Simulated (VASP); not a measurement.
# MnAs: structure and properties in VASP, part 2 of 12

How well does PBE + D3(BJ) + U reproduce what experiment finds for MnAs? The cell is relaxed first, and properties follow on it. The start is a cell from a database of measured crystal structures.

VASP 6.6.1, plane waves and PAW; the level of theory is named at each step.

Still holding for the runs below: The k-mesh is coarse for a metal. A U on the itinerant d states of such a compound is hard to justify; it moves the bands at the Fermi level and favours large moments.

So far, moment of the cell, from the last line of the log (μB): step 2 (magnetic order: ferromagnetic) 7.70.

The database entry behind the starting cell differs from later determinations by our own check (0.1 to 0.3 % short, probably kX units), so it need not match the best structure at ambient conditions.

## Step 3: Magnetic order: antiferromagnetic within the cell

This step: PBE with D3(BJ), DFT+U (Mn d 3 eV), spin-polarised from an antiferromagnetic start; plane waves and PAW (Mn_pv, As) (VASP 6.6.1).

Next, a pattern with opposite moments.

Input file INCAR:

```
SYSTEM = MnAs
PREC = Accurate
ENCUT = 400
EDIFF = 1E-06
NELM = 100
ISMEAR = 0
SIGMA = 0.05
LREAL = .FALSE.
ALGO = Normal
GGA = PE
IVDW = 12
NBANDS = 26
ISPIN = 2
MAGMOM = 4 -4 0 0
LDAU = .TRUE.
LDAUTYPE = 2
LDAUL = 2 -1
LDAUU = 3 0
LDAUJ = 0 0
LDAUPRINT = 1
LASPH = .TRUE.
LMAXMIX = 4
LORBIT = 11
LWAVE = .FALSE.
LCHARG = .FALSE.
KPAR = 8
ISIF = 2
```

Input file POSCAR:

```
MnAs
1.0
    3.7100000000      0.0000000000      0.0000000000
   -1.8550000000      3.2129542480      0.0000000000
    0.0000000000      0.0000000000      5.6910000000
Mn As
2 2
Direct
    0.0000000000      0.0000000000      0.0000000000
    0.0000000000      0.0000000000      0.5000000000
    0.3333333333      0.6666666667      0.2500000000
    0.6666666667      0.3333333333      0.7500000000
```

Input file KPOINTS:

```
Automatic mesh
0
Gamma
7 7 4
0 0 0
```

PAW data sets: Mn_pv and As (PBE family, release 64).

On the command line:

```console
> mpirun -np 8 vasp_std
```

Output:

```text
[banner, memory and clock lines left out]
running    8 mpi-ranks, on    1 nodes
 distrk:  each k-point on    1 cores,    8 groups
 distr:  one band on    1 cores,    1 groups

 POSCAR found type information on POSCAR MnAs
 POSCAR found :  2 types and       4 ions
 [... a notice as in an earlier step ...]

 LDA part: xc-table for (Slater+PW92), standard interpolation
 POSCAR, INCAR and KPOINTS ok, starting setup
 FFT: planning ... GRIDC
 FFT: planning ... GRID_SOFT
 FFT: planning ... GRID
 WAVECAR not read
 entering main loop
       N       E                     dE             d eps       ncg     rms          rms(c)
DAV:   1     0.299150328689E+03    0.29915E+03   -0.17516E+04  2792   0.123E+03
DAV:   2    -0.777083864838E+01   -0.30692E+03   -0.29693E+03  2516   0.370E+02
DAV:   3    -0.250572843490E+02   -0.17286E+02   -0.16867E+02  2910   0.948E+01
DAV:   4    -0.254353471161E+02   -0.37806E+00   -0.37677E+00  2790   0.136E+01
DAV:   5    -0.254402166531E+02   -0.48695E-02   -0.48686E-02  2882   0.178E+00    0.167E+01
DAV:   6    -0.255496735436E+02   -0.10946E+00   -0.29267E+01  2722   0.629E+01    0.198E+01
DAV:   7    -0.241981804944E+02    0.13515E+01   -0.10211E+01  2688   0.332E+01    0.686E+00
DAV:   8    -0.243132005954E+02   -0.11502E+00   -0.82672E-01  3030   0.566E+00    0.416E+00
DAV:   9    -0.242820644396E+02    0.31136E-01   -0.20301E-01  3188   0.419E+00    0.172E+00
DAV:  10    -0.243108955159E+02   -0.28831E-01   -0.40235E-02  2838   0.165E+00    0.946E-01
DAV:  11    -0.243217753098E+02   -0.10880E-01   -0.36670E-02  3162   0.120E+00    0.200E-01
DAV:  12    -0.243224949727E+02   -0.71966E-03   -0.19532E-03  2612   0.303E-01    0.104E-01
DAV:  13    -0.243226622594E+02   -0.16729E-03   -0.86334E-04  3266   0.182E-01    0.427E-02
DAV:  14    -0.243226602051E+02    0.20543E-05   -0.67587E-05  2594   0.730E-02    0.399E-02
DAV:  15    -0.243226735795E+02   -0.13374E-04   -0.40920E-05  3080   0.497E-02    0.999E-03
DAV:  16    -0.243226749961E+02   -0.14166E-05   -0.35684E-06  2158   0.156E-02    0.263E-03
DAV:  17    -0.243226752011E+02   -0.20497E-06   -0.50061E-07  1322   0.448E-03
   1 F= -.25806985E+02 E0= -.25805137E+02  d E =-.369512E-02  mag=     0.0000
```

It took 14 s on 8 MPI ranks of AMD EPYC 7R43, shared host; peak memory 1.5 GiB.

OUTCAR, selected parts (step 3):

```text
 Found     24 irreducible k-points:

   k-points           NKPTS =     24   k-points in BZ     NKDIM =     24   number of bands    NBANDS=     26

   NELECT =      36.0000    total number of electrons

atom =   1  type =  1  l = 2

 onsite density matrix

spin component  1

  0.8852  0.0000 -0.0000  0.0326  0.0000
  0.0000  0.8753 -0.0000 -0.0000  0.0326
 -0.0000 -0.0000  0.8823  0.0000 -0.0000
  0.0326 -0.0000  0.0000  0.8753 -0.0000
  0.0000  0.0326 -0.0000 -0.0000  0.8852

spin component  2

  0.1100 -0.0000  0.0000 -0.0891  0.0000
 -0.0000  0.1731  0.0000  0.0000 -0.0891
  0.0000  0.0000  0.0674  0.0000 -0.0000
 -0.0891  0.0000  0.0000  0.1731  0.0000
  0.0000 -0.0891 -0.0000  0.0000  0.1100

 occupancies and eigenvectors

  o =  0.0470  v =  0.0000  0.0000  0.0000  0.0000  0.0000  0.0000  0.5772  0.0000  0.0000  0.8166      0.0000  0.0000  0.0000  0.0000  0.0000  0.0000  0.0000  0.0000  0.0000  0.0000
  o =  0.0470  v =  0.0000  0.0000  0.0000  0.0000  0.0000  0.8166 -0.0000 -0.0000  0.5772 -0.0000      0.0000  0.0000  0.0000  0.0000  0.0000  0.0000  0.0000  0.0000  0.0000  0.0000
  o =  0.0674  v =  0.0000  0.0000  0.0000  0.0000  0.0000 -0.0000  0.0000 -1.0000 -0.0000  0.0000      0.0000  0.0000  0.0000  0.0000  0.0000  0.0000  0.0000  0.0000  0.0000  0.0000
  o =  0.2360  v =  0.0000  0.0000  0.0000  0.0000  0.0000 -0.0000  0.8166  0.0000  0.0000 -0.5772      0.0000  0.0000  0.0000  0.0000  0.0000  0.0000  0.0000  0.0000  0.0000  0.0000
  o =  0.2360  v =  0.0000  0.0000  0.0000  0.0000  0.0000 -0.5772 -0.0000 -0.0000  0.8166  0.0000      0.0000  0.0000  0.0000  0.0000  0.0000  0.0000  0.0000  0.0000  0.0000  0.0000
  o =  0.8473  v =  0.0000 -0.7585  0.0000  0.0000  0.6517  0.0000  0.0000  0.0000  0.0000  0.0000      0.0000  0.0000  0.0000  0.0000  0.0000  0.0000  0.0000  0.0000  0.0000  0.0000
  o =  0.8473  v = -0.6517  0.0000 -0.0000  0.7585  0.0000  0.0000  0.0000  0.0000  0.0000  0.0000      0.0000  0.0000  0.0000  0.0000  0.0000  0.0000  0.0000  0.0000  0.0000  0.0000
  o =  0.8823  v =  0.0000 -0.0000 -1.0000 -0.0000 -0.0000  0.0000  0.0000  0.0000  0.0000  0.0000      0.0000  0.0000  0.0000  0.0000  0.0000  0.0000  0.0000  0.0000  0.0000  0.0000
  o =  0.9132  v =  0.0000  0.6517 -0.0000 -0.0000  0.7585  0.0000  0.0000  0.0000  0.0000  0.0000      0.0000  0.0000  0.0000  0.0000  0.0000  0.0000  0.0000  0.0000  0.0000  0.0000
  o =  0.9132  v = -0.7585 -0.0000  0.0000 -0.6517 -0.0000  0.0000  0.0000  0.0000  0.0000  0.0000      0.0000  0.0000  0.0000  0.0000  0.0000  0.0000  0.0000  0.0000  0.0000  0.0000

atom =   2  type =  1  l = 2

 onsite density matrix

spin component  1

  0.1100  0.0000  0.0000  0.0891  0.0000
  0.0000  0.1731 -0.0000  0.0000  0.0891
  0.0000 -0.0000  0.0674 -0.0000 -0.0000
  0.0891  0.0000 -0.0000  0.1731 -0.0000
  0.0000  0.0891 -0.0000 -0.0000  0.1100

spin component  2

  0.8852 -0.0000  0.0000 -0.0326  0.0000
 -0.0000  0.8753  0.0000  0.0000 -0.0326
  0.0000  0.0000  0.8823 -0.0000 -0.0000
 -0.0326  0.0000 -0.0000  0.8753  0.0000
  0.0000 -0.0326 -0.0000  0.0000  0.8852

 occupancies and eigenvectors

  o =  0.0470  v = -0.0000 -0.5772  0.0000  0.0000  0.8166  0.0000  0.0000  0.0000  0.0000  0.0000      0.0000  0.0000  0.0000  0.0000  0.0000  0.0000  0.0000  0.0000  0.0000  0.0000
  o =  0.0470  v =  0.8166 -0.0000 -0.0000 -0.5772  0.0000  0.0000  0.0000  0.0000  0.0000  0.0000      0.0000  0.0000  0.0000  0.0000  0.0000  0.0000  0.0000  0.0000  0.0000  0.0000
  o =  0.0674  v =  0.0000  0.0000  1.0000 -0.0000 -0.0000  0.0000  0.0000  0.0000  0.0000  0.0000      0.0000  0.0000  0.0000  0.0000  0.0000  0.0000  0.0000  0.0000  0.0000  0.0000
  o =  0.2360  v = -0.0000  0.8166 -0.0000 -0.0000  0.5772  0.0000  0.0000  0.0000  0.0000  0.0000      0.0000  0.0000  0.0000  0.0000  0.0000  0.0000  0.0000  0.0000  0.0000  0.0000
  o =  0.2360  v =  0.5772  0.0000  0.0000  0.8166  0.0000  0.0000  0.0000  0.0000  0.0000  0.0000      0.0000  0.0000  0.0000  0.0000  0.0000  0.0000  0.0000  0.0000  0.0000  0.0000
  o =  0.8473  v =  0.0000  0.0000  0.0000  0.0000  0.0000  0.0000  0.7585  0.0000 -0.0000  0.6517      0.0000  0.0000  0.0000  0.0000  0.0000  0.0000  0.0000  0.0000  0.0000  0.0000
  o =  0.8473  v =  0.0000  0.0000  0.0000  0.0000  0.0000  0.6517  0.0000 -0.0000  0.7585 -0.0000      0.0000  0.0000  0.0000  0.0000  0.0000  0.0000  0.0000  0.0000  0.0000  0.0000
  o =  0.8823  v =  0.0000  0.0000  0.0000  0.0000  0.0000  0.0000  0.0000 -1.0000 -0.0000 -0.0000      0.0000  0.0000  0.0000  0.0000  0.0000  0.0000  0.0000  0.0000  0.0000  0.0000
  o =  0.9132  v =  0.0000  0.0000  0.0000  0.0000  0.0000  0.0000  0.6517  0.0000 -0.0000 -0.7585      0.0000  0.0000  0.0000  0.0000  0.0000  0.0000  0.0000  0.0000  0.0000  0.0000
  o =  0.9132  v =  0.0000  0.0000  0.0000  0.0000  0.0000 -0.7585  0.0000 -0.0000  0.6517 -0.0000      0.0000  0.0000  0.0000  0.0000  0.0000  0.0000  0.0000  0.0000  0.0000  0.0000

 E-fermi :   6.7341

 spin component 1
 k-point     1 :       0.0000    0.0000    0.0000
  band No.  band energies     occupation
    ...
     12       2.8821      1.00000
     13       2.8821      1.00000
     14       3.1053      1.00000
     15       6.0935      1.00000
     16       6.0935      1.00000
     17       7.4614      0.00000
     18       7.4614      0.00000
     19       8.3490      0.00000
     20       8.6904      0.00000
     21       8.6904      0.00000
    ...

 k-point     2 :       0.1429    0.0000    0.0000
  band No.  band energies     occupation
    ...
     13       2.8391      1.00000
     14       3.0725      1.00000
     15       5.1871      1.00000
     16       5.9690      1.00000
     17       6.1505      1.00000
     18       7.0440      0.00000
     19       8.4585      0.00000
     20       8.6495      0.00000
     21       9.0596      0.00000
     22       9.3711      0.00000
    ...

 k-point     3 :       0.2857    0.0000    0.0000
  band No.  band energies     occupation
    ...
     14       3.0226      1.00000
     15       3.8833      1.00000
     16       4.8147      1.00000
     17       5.4835      1.00000
     18       6.6811      0.93303
     19       7.3415      0.00000
     20       8.4804      0.00000
     21       9.2634      0.00000
     22       9.5245      0.00000
     23      10.2430      0.00000
    ...

 k-point     4 :       0.4286    0.0000    0.0000
  band No.  band energies     occupation
    ...
     15       3.3148      1.00000
     16       4.0432      1.00000
     17       4.9347      1.00000
     18       6.0453      1.00000
     19       6.5694      1.00000
     20       8.4225      0.00000
     21       9.3430      0.00000
     22       9.3452      0.00000
     23      10.0255      0.00000
     24      11.1996      0.00000
    ...

 Edisp (eV)   -1.48431

  Total       1.08266     1.08266     1.27618     0.00000     0.00000     0.00000
  in kB      25.57029    25.57029    30.14086     0.00000     0.00000     0.00000
  external pressure =       27.09 kB  Pullay stress =        0.00 kB

  FREE ENERGIE OF THE ION-ELECTRON SYSTEM (eV)
  ---------------------------------------------------
  free  energy   TOTEN  =       -25.8069845126 eV

  energy  without entropy=      -25.8032893956  energy(sigma->0) =      -25.80513695

 total charge
# of ion       s       p       d       tot
------------------------------------------
    1        0.287   6.254   5.013  11.554
    2        0.287   6.254   5.013  11.554
    3        1.229   1.552   0.046   2.826
    4        1.229   1.552   0.046   2.826
--------------------------------------------------
tot          3.032  15.612  10.117  28.761

 magnetization (x)
# of ion       s       p       d       tot
------------------------------------------
    1        0.039   0.046   3.762   3.847
    2       -0.039  -0.046  -3.762  -3.847
    3        0.000   0.000   0.000   0.000
    4        0.000   0.000   0.000   0.000
--------------------------------------------------
tot         -0.000   0.000   0.000   0.000

[... 9 parts as in an earlier step ...]

[... 4 further parts left out ...]
```

At this level the cell is under a pressure of 2.7 GPa, so at these settings it is away from equilibrium.

Numbers from this step:

```
SCF cycles              : 17
bands                   : 26
free energy (TOTEN)     : -25.81 eV
energy at zero smearing : -25.81 eV
Fermi energy            : 6.734 eV
pressure                : 2.709 GPa
```

Spin moment in the PAW sphere by atom:

| atom | spin moment in the PAW sphere (μB) |
| --- | --- |
| Mn1 | 3.85 |
| Mn2 | -3.85 |
| As3 | 0.00 |
| As4 | 0.00 |

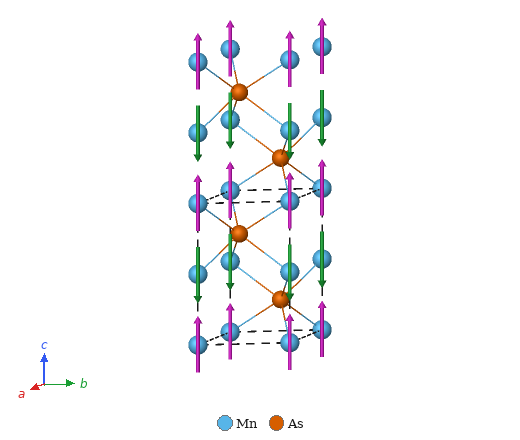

Spin moment in the PAW sphere as arrows, the longest 3.85 μB. Up and down stand for the sign. Arrows give size and sign along the axis of quantisation, drawn up and down the page. The two directions have two colours. Bonds to atoms that aren't drawn are left out. 1×1×2 cells are drawn. Some periodic images of atoms are drawn too.

The energy lies +89.1 meV an atom from the first pattern. The run ends antiferromagnetic with a largest moment of 3.85 μB, and the mesh shows no gap.

[end of part 2 of 12]

[Lines on the potential files, build, host, timing and source positions are cut from VASP's logs without a mark.]

[Logs are printed without paths, hosts, clocks, repeated set-up lines and the standing remarks that a program may print on its own settings, such as how far it seeks lower states.]

[Hosts, paths, dates, database ids (printed as entryN), source tags and the programs' standing remarks are cut or masked in the printed files.]

[A measured line is paired with the nearest computed mode of its activity, which favours agreement.]

[In band tables of VASP the shares of atoms and orbitals are scaled to a sum of 1 inside the atoms' spheres.]
